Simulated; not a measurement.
**CrPbO4 (Crocoite): the gap up the ladder of methods**

Wanted: a ladder of band gaps for CrPbO4 (Crocoite), cheapest first.

Method: density functionals, hybrids and G0W0, plane waves, PAW.

**The experiments to reproduce.**

- Gap 2.3 eV: direct optical gap from absorption edge; optical absorption; bulk crystal (20 micrometre platelet cleaved from natural crystal, 0.06 % Fe) (“Tuning the band gap of PbCrO4 through high-pressure: Evidence of wide-to-narrow semiconductor transitions”, 2014, arxiv:1402.2139).

Most raw output is cut from this account.

In doubt: the elements are of a kind flagged for part-filled d or f shells, though by formal charges that shell is empty here, so the flag may not apply; masses and optical values from hybrid runs of this build are listed as unsure (step 7), which bears on the screening that GW takes from such a start.

## 1. Set-up

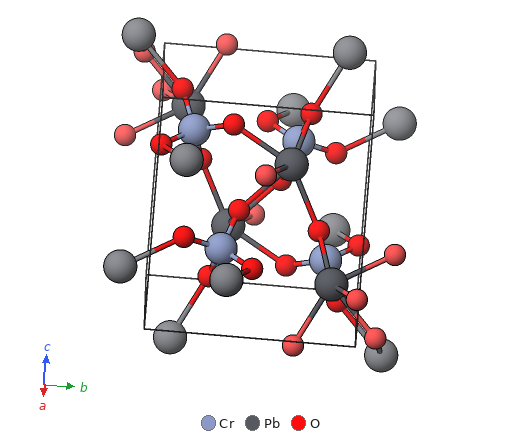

The cell as given, slightly off an axis (chromium light blue, lead dark grey, oxygen red). Some periodic images of atoms are drawn too.

Geometry: measured cell, ions relaxed with LDA. The runs that relaxed it are not among those shown. Spin-orbit coupling is left out unless a step names it. The default PAW set here is soft_2. Its files were made with PBE.

## 2. LDA on the 4×4×4 mesh

Levels along a band path, at the cheap level, show where the edges lie and whether the meshes to come will hold them.

This step: DFT, LDA, plane waves, PAW.

Contents of input.yaml:

```yaml
crystal:
  lattice:
    - [6.79, 0.0, 0.0]
    - [0.0, 7.43, 0.0]
    - [-5.2586571924, 0.0, 6.9533725059]
  atoms:
    - { symbol: Cr, position: [0.6827455781, 0.1648256637, 0.7987421291] }
    - { symbol: Cr, position: [0.3172544219, 0.6648256637, 0.7012578709] }
    - { symbol: Cr, position: [0.3172544219, 0.8351743363, 0.2012578709] }
    - { symbol: Cr, position: [0.6827455781, 0.3351743363, 0.2987421291] }
    - { symbol: Pb, position: [0.1871410961, 0.1341125341, 0.7842370291] }
    - { symbol: Pb, position: [0.8128589039, 0.6341125341, 0.7157629709] }
    - { symbol: Pb, position: [0.8128589039, 0.8658874659, 0.2157629709] }
    - { symbol: Pb, position: [0.1871410961, 0.3658874659, 0.2842370291] }
    - { symbol: O, position: [0.6494316439, 0.0945511798, 0.9623487129] }
    - { symbol: O, position: [0.3505683561, 0.5945511798, 0.5376512871] }
    - { symbol: O, position: [0.3505683561, 0.9054488202, 0.0376512871] }
    - { symbol: O, position: [0.6494316439, 0.4054488202, 0.4623487129] }
    - { symbol: O, position: [0.8549356126, 0.3467126587, 0.8754310506] }
    - { symbol: O, position: [0.1450643874, 0.8467126587, 0.6245689494] }
    - { symbol: O, position: [0.1450643874, 0.6532873413, 0.1245689494] }
    - { symbol: O, position: [0.8549356126, 0.1532873413, 0.3754310506] }
    - { symbol: O, position: [0.1828208078, 0.5129152685, 0.7454805302] }
    - { symbol: O, position: [0.8171791922, 1.0129152685, 0.7545194698] }
    - { symbol: O, position: [0.8171791922, 0.4870847315, 0.2545194698] }
    - { symbol: O, position: [0.1828208078, -0.0129152685, 0.2454805302] }
    - { symbol: O, position: [0.4038137271, 0.2105375638, 0.6106746281] }
    - { symbol: O, position: [0.5961862729, 0.7105375638, 0.8893253719] }
    - { symbol: O, position: [0.5961862729, 0.7894624362, 0.3893253719] }
    - { symbol: O, position: [0.4038137271, 0.2894624362, 0.1106746281] }
kpoints:
  mp_grid: { grid: [4, 4, 4] }
  band_path:
    path:
      - [0.0, 0.0, 0.0]
      - [0.0, 0.5, 0.0]
      - [0.0, 0.5, 0.5]
      - [0.0, 0.0, 0.5]
      - [0.0, 0.0, 0.0]
      - [-0.5, 0.0, 0.5]
      - [-0.5, 0.5, 0.5]
      - [0.0, 0.5, 0.0]
      - [-0.5, 0.5, 0.0]
      - [-0.5, 0.0, 0.0]
      - [0.0, 0.0, 0.0]
    npoints: 10
hamiltonian:
  xc: lda
scf:
  occupations: { method: fermi_dirac, width: 0.02 }
  n_extra_bands: 12
output:
  eigenvalues: true
```

On the command line:

```sh
dft run input.yaml --threads 16 --pin off --max-ram 82944MiB --backend cuda --events-out ev --progress --plain --runs-dir out --devices 1 --max-vram 78GiB
```

It took 6.3 s on 1 × NVIDIA GB200 (shared by 2 runs) with 16 threads of Arm Neoverse V2, shared host; peak memory 1.2 GiB.

Numbers from this step:

```yaml
filled_bands: 104
gap: 1.750 eV
valence_top_at: k = (-0.500, 0.000, 0.250)
conduction_bottom_at: Y_2
least_direct_gap: 1.834 eV
```

The gap is indirect, with the least direct gap 0.08 eV higher.

## 3. LDA+SOC on the 4×4×4 mesh

Spin-orbit coupling can split or shift the edges; a non-collinear run measures by how much.

This step: DFT, LDA with spin-orbit coupling, plane waves, PAW.

Changes to input.yaml since step 2:

```diff
@@ -38,10 +38,8 @@
       - [0.0, 0.0, 0.5]
-      - [0.0, 0.0, 0.0]
       - [-0.5, 0.0, 0.5]
       - [-0.5, 0.5, 0.5]
-      - [0.0, 0.5, 0.0]
       - [-0.5, 0.5, 0.0]
       - [-0.5, 0.0, 0.0]
-      - [0.0, 0.0, 0.0]
-    npoints: 10
+      - [-0.5, 0.0, 0.25]
+    npoints: 1
 hamiltonian:
@@ -49,4 +47,7 @@
 scf:
-  occupations: { method: fermi_dirac, width: 0.02 }
-  n_extra_bands: 12
+  occupations: { method: fixed }
+  n_extra_bands: 24
+magnetization:
+  noncollinear: true
+  spin_orbit: true
 output:
```

It took 4.7 s on 1 × NVIDIA GB200 (shared by 2 runs) with 16 threads; peak memory 2 GiB; 36 s of CPU time.

Numbers from this step:

| Item | Value |
| --- | --- |
| gap | 1.677 eV |
| valence top at | k = (-0.500, 0.000, 0.250) |
| conduction bottom at | Y_2 |
| least direct gap | 1.760 eV |

The gap stands −0.07 eV against LDA.

## 4. HSE06 on the 4×2×2 mesh

The screened hybrid is the usual rung above semilocal functionals: a quarter of exact exchange, cut off beyond a few ångström.

This step: DFT, HSE06, plane waves, PAW.

Changes to input.yaml since step 3:

```diff
@@ -31,3 +31,3 @@
 kpoints:
-  mp_grid: { grid: [4, 4, 4] }
+  mp_grid: { grid: [4, 2, 2] }
   band_path:
@@ -45,9 +45,6 @@
 hamiltonian:
-  xc: lda
+  xc: hse06
 scf:
   occupations: { method: fixed }
-  n_extra_bands: 24
-magnetization:
-  noncollinear: true
-  spin_orbit: true
+  n_extra_bands: 12
 output:
```

It took 28 s on 1 × NVIDIA GB200 (shared by 2 runs) with 16 threads; peak memory 2.8 GiB.

Numbers from this step:

- gap: 2.758 eV
- valence top at: k = (-0.500, 0.000, 0.250)
- conduction bottom at: Y_2
- least direct gap: 2.845 eV

The gap stands +1.01 eV against LDA.

## 5. HSE06+SOC on the 4×2×2 mesh

This step: DFT, HSE06 with spin-orbit coupling, plane waves, PAW.

Changes to input.yaml since step 4:

```diff
@@ -48,3 +48,6 @@
   occupations: { method: fixed }
-  n_extra_bands: 12
+  n_extra_bands: 24
+magnetization:
+  noncollinear: true
+  spin_orbit: true
 output:
```

It took 1.8 min on 1 × NVIDIA GB200 (shared by 2 runs) with 16 threads; peak memory 6.8 GiB; 16 min of CPU time.

Numbers from this step:

```yaml
gap: 2.676 eV
valence_top_at: k = (-0.500, 0.000, 0.250)
conduction_bottom_at: Y_2
least_direct_gap: 2.760 eV
```

The gap stands −0.08 eV against HSE06.

## 6. G0W0@LDA, 4×2×2 mesh, 2961 empty bands, screening to 240 eV, hard PAW files

G0W0 replaces the xc potential by the self-energy, built once from these orbitals. Only a window of levels is corrected, while the sums run over the empty bands that the input names. This step takes hard PAW files.

This step: G0W0 on LDA, plane waves, PAW.

Changes to input.yaml since step 5:

```diff
@@ -32,23 +32,12 @@
   mp_grid: { grid: [4, 2, 2] }
-  band_path:
-    path:
-      - [0.0, 0.0, 0.0]
-      - [0.0, 0.5, 0.0]
-      - [0.0, 0.5, 0.5]
-      - [0.0, 0.0, 0.5]
-      - [-0.5, 0.0, 0.5]
-      - [-0.5, 0.5, 0.5]
-      - [-0.5, 0.5, 0.0]
-      - [-0.5, 0.0, 0.0]
-      - [-0.5, 0.0, 0.25]
-    npoints: 1
 hamiltonian:
-  xc: hse06
+  xc: lda
+  pseudopotentials: { kind: paw, source: dft }
 scf:
   occupations: { method: fixed }
-  n_extra_bands: 24
-magnetization:
-  noncollinear: true
-  spin_orbit: true
-output:
-  eigenvalues: true
+gw:
+  n_empty_bands: 2961
+  ecut_chi: 240.0
+  qp_bands: [v4, c4]
+  qp_kpoints: band_edges
+  screening: { model: contour_deformation }
```

It took 6.6 min on 1 × NVIDIA GB200 (shared by 2 runs) with 16 threads; peak memory 30 GiB.

Numbers from this step:

```yaml
bands_summed: 3081
rpa_eps_infinity_on_this_mesh_eigenvalues: 4.571, 4.903, 5.968
plane_waves_in_the_screening_matrix: 2963
g0w0_gap_on_the_mesh: 3.459 eV
k_of_the_valence_top: -0.5, 0, -0.5
k_of_the_conduction_bottom: -0.5, 0, 0
starting_gap_on_the_mesh: 1.806 eV
least_direct_g0w0_gap_on_the_computed_points: 3.526 eV
```

The gap on the mesh goes from 1.81 eV to 3.46 eV, a correction of +1.65 eV. Between the two edge states, bare exchange in place of the xc potential would open the gap by 9.49 eV, and correlation takes back 7.84 eV. The start differs from the 1.75 eV found before because this mesh misses an edge (the files differ too).

## 7. G0W0@HSE06, 4×2×2 mesh, 1463 empty bands, screening to 150 eV, hard PAW files

The same correction from a different start measures what one shot leaves open. Bands and cutoff are not those of the step before, so part of the change comes from them.

This step: G0W0 on HSE06, plane waves, PAW.

Changes to input.yaml since step 6:

```diff
@@ -33,3 +33,3 @@
 hamiltonian:
-  xc: lda
+  xc: hse06
   pseudopotentials: { kind: paw, source: dft }
@@ -38,4 +38,4 @@
 gw:
-  n_empty_bands: 2961
-  ecut_chi: 240.0
+  n_empty_bands: 1463
+  ecut_chi: 150.0
   qp_bands: [v4, c4]
```

Run time: 9.9 min. Hardware: 1 × NVIDIA GB200 (shared by 2 runs) with 16 threads; peak memory 16 GiB; 32 min of CPU time.

This step gave:

* bands summed: 1583
* RPA ε∞ on this mesh (eigenvalues): 3.624, 3.837, 4.445
* plane waves in the screening matrix: 1459
* G0W0 gap on the mesh: 3.690 eV
* k of the valence top: -0.5, 0, -0.5
* k of the conduction bottom: -0.5, 0, 0
* starting gap on the mesh: 2.831 eV
* least direct G0W0 gap on the computed points: 3.748 eV

Against the run with 4×2×2 mesh, 2961 empty bands, screening to 240 eV, hard PAW files on LDA, the gap moves by +0.23 eV, while the start moved by +1.03 eV.

## 8. The ladder

Times are wall times on 1 × NVIDIA GB200 (shared by 2 runs) with 16 threads of Arm Neoverse V2, shared host, good to a factor of about two. G0W0 rows are gaps on the mesh, lowered by the amount that the mesh misses the start's edges, a rough step that assumes the same correction there, and left as they are where G0W0 moved an edge. Each GW time includes its own self-consistent start, and the row with a band path holds that path's cost.

```
     level   mesh  empty bands, cutoff  gap (eV)  least direct gap (eV)     time
       LDA  4×4×4                    -      1.75                   1.83    6.3 s
   LDA+SOC  4×4×4                    -      1.68                   1.76    4.7 s
     HSE06  4×2×2                    -      2.76                   2.84     28 s
 HSE06+SOC  4×2×2                    -      2.68                   2.76  1.8 min
  G0W0@LDA  4×2×2         2961, 240 eV      3.40                      -  6.6 min
G0W0@HSE06  4×2×2         1463, 150 eV      3.62                      -  9.9 min
```

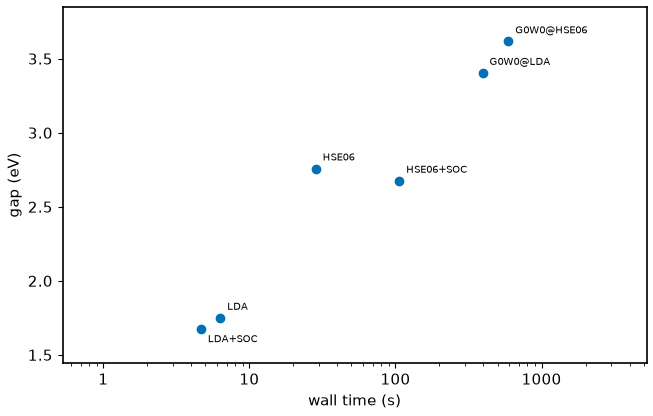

Gap against wall time for each level.

## 9. Outcome

```json
{
 "LDA": "1.75 eV",
 "LDA+SOC": "1.68 eV",
 "HSE06": "2.76 eV",
 "HSE06+SOC": "2.68 eV",
 "G0W0@LDA": "3.40 eV (3081 bands)",
 "G0W0@HSE06": "3.62 eV (1583 bands)",
 "how G0W0 is read": "gap on the mesh, lowered by the amount that the mesh misses the start's edges, a rough step that assumes the same correction there",
 "known limits": "not at the basis limit; no spin polarisation; d states lean on the start; no spin-orbit coupling; coarse k mesh"
}
```

No functional comes within 0.25 eV of G0W0@LDA. Of the functionals, HSE06 lies nearest G0W0@LDA (−0.65 eV), at 0.072 times its time. The G0W0 values span 0.21 eV over their starting points, which themselves span 1.01 eV; the highest and lowest are at different counts of bands, so the spread is not like for like. Spin-orbit coupling changes the LDA gap by −0.07 eV; only rows marked SOC hold it. The G0W0 rows differ in bands and cutoff, so their differences hold a basis part of either sign. Against experiment, by G0W0@LDA: the direct gap of 3.53 eV lies +1.23 eV from the measured 2.3 eV (direct, 2014). An exciton line or allowed optical edge lies below the quasiparticle gap by the binding energy; a forbidden edge can push the onset above it. The calculation has static nuclei and no excitons; a measured gap holds zero-point and thermal motion, which mostly lowers it. A miss this large is more than these effects usually give: tightly bound excitons can cover part of it, absorption edges can read low, one-shot GW can overshoot, and the runs shown don't tell these apart. Bands and cutoff are finite, so the gap is not at the basis limit. The miss can reach some tenths of an eV and take either sign; the mesh is an error of its own. The 4×2×2 mesh is coarse for this cell (its supercell is 15 Å along the shortest edge). The RPA ε∞ on it, from the LDA start, is 4.57, 4.90 and 5.97; such meshes misread the long-range screening, most where the gap is narrow. The runs have no spin polarisation. For a closed low-spin shell that is the natural state; where a d or f shell is open it is a constraint, and the gap is then not the crystal's own. With d states at the gap, one-shot GW leans hard on its start.

[Paths, hosts, dates, memory and timing lines, banners, echoed tables and standing remarks are left out of the program output.]

[Logs are printed without paths, hosts, clocks, repeated set-up lines and the standing remarks that a program may print on its own settings, such as how far it seeks lower states.]

[Runs of the session that timed out or met a known fault of the program may be left out.]

[Cells called generated may have been cut or substituted from an entry of the Crystallography Open Database or the Materials Project.]

[Hosts, paths, dates, database ids (printed as entryN), source tags and the programs' standing remarks are cut or masked in the printed files.]
